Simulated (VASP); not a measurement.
# Electron bands of CdTe, by element

CdTe (space group F4̄3m, No. 216), with a = 6.480 Å. A PBE calculation by VASP (a plane-wave cutoff of 300 eV and 4 × 4 × 4 k-points). The size of the dots shows how much of each state lies on each element, as shares of the weight projected on atoms.

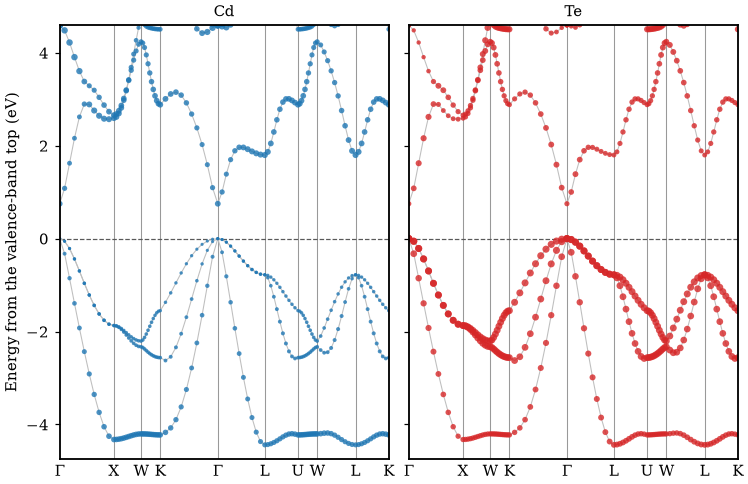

At the valence-band top, at Γ, 84 % of the weight lies on Te and 16 % on Cd. At the conduction-band bottom, at Γ, 56 % of the weight lies on Cd and 44 % on Te. Both band edges lie at Γ on this path. The gap is 0.75 eV and direct on this path, to within 0.01 eV. The run leaves out spin–orbit coupling, which for Te splits and shifts bands noticeably.

Measured cost: 5.8 s on 8 MPI ranks of AMD EPYC 9R45 (Zen 5), shared host (VASP, SCF and bands, PBE, CdTe, 2 atoms, k-mesh 4×4×4, cutoff 300 eV).
